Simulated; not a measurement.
# LuH2: what the fields show

```yaml
crystal:
  lattice:
    - [5.03300, 0.00000, 0.00000]
    - [0.00000, 5.03300, 0.00000]
    - [0.00000, 0.00000, 5.03300]
  atoms:
    - { symbol: Lu, position: [0.00000, 0.00000, 0.00000] }
    - { symbol: Lu, position: [0.50000, 0.50000, 0.00000] }
    - { symbol: Lu, position: [0.50000, 0.00000, 0.50000] }
    - { symbol: Lu, position: [0.00000, 0.50000, 0.50000] }
    - { symbol: H, position: [0.75000, 0.25000, 0.25000] }
    - { symbol: H, position: [0.25000, 0.75000, 0.25000] }
    - { symbol: H, position: [0.25000, 0.25000, 0.75000] }
    - { symbol: H, position: [0.75000, 0.75000, 0.75000] }
    - { symbol: H, position: [0.25000, 0.25000, 0.25000] }
    - { symbol: H, position: [0.75000, 0.75000, 0.25000] }
    - { symbol: H, position: [0.75000, 0.25000, 0.75000] }
    - { symbol: H, position: [0.25000, 0.75000, 0.75000] }
```

Space group Fm-3m.

The calculation used an electronic-structure code, Kohn-Sham DFT of a periodic cell, PBE, built-in PAW.

Core electrons are frozen (PAW), and the valence fields are smoothed inside the atomic spheres.

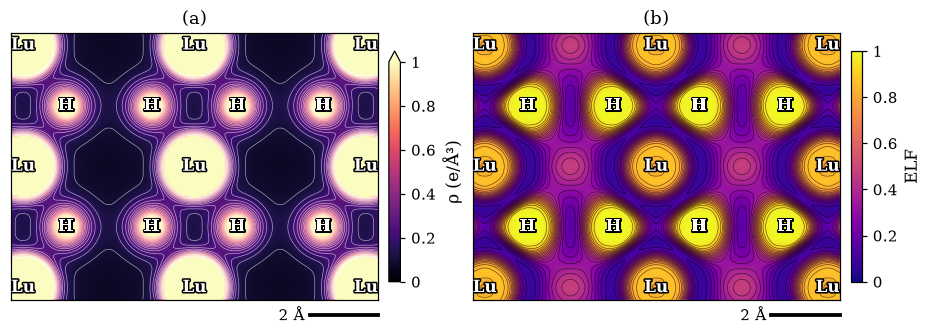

Figure 1. (a) valence electron density; (b) ELF on the (110) plane of the conventional cell.

Describe what can be read from this map.

Atoms in the plane: Lu and H.
Lu–H (2.18 Å): ρ at the midpoint is about 0.39 e/Å³; the ELF climbs to about 1 towards the hydrogen: a hydride-like H with a filled shell, bound largely ionically.
Between the atoms the lowest density in this plane is 0.07 e/Å³.
The features right at Lu lie inside the PAW spheres, where the map follows smoothed inner orbitals and isn't to be read closely.

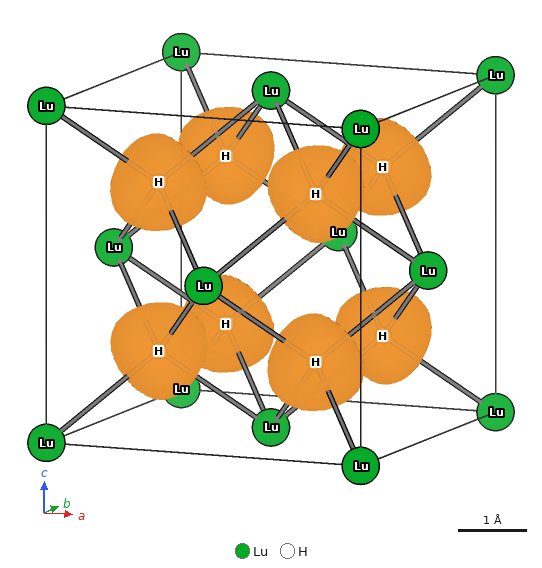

Figure 2. Isosurface of the electron localisation function at 0.8 (orange), seen at an oblique angle. Only the valence region is drawn (cores and ρ < 0.01 e/Å³ removed). Sticks mark near contacts.

Where are the electrons localised?

At this value the surface marks out eight regions around hydrogen nuclei, counted in one cell of 12 atoms. Any copies at cell faces, edges or corners count once.

Run time: the PBE single point behind this (3 atoms in its input) took 0.57 s on 2 threads of Intel Xeon 6975P-C (Granite Rapids), with a peak memory of 0.33 GiB. The command was `dft run input.yaml --threads 2 --pin off --max-ram 5632MiB --backend cpu --events-out ev --progress --plain --runs-dir out`. The host was shared, so the time is rough. The program was a development build.
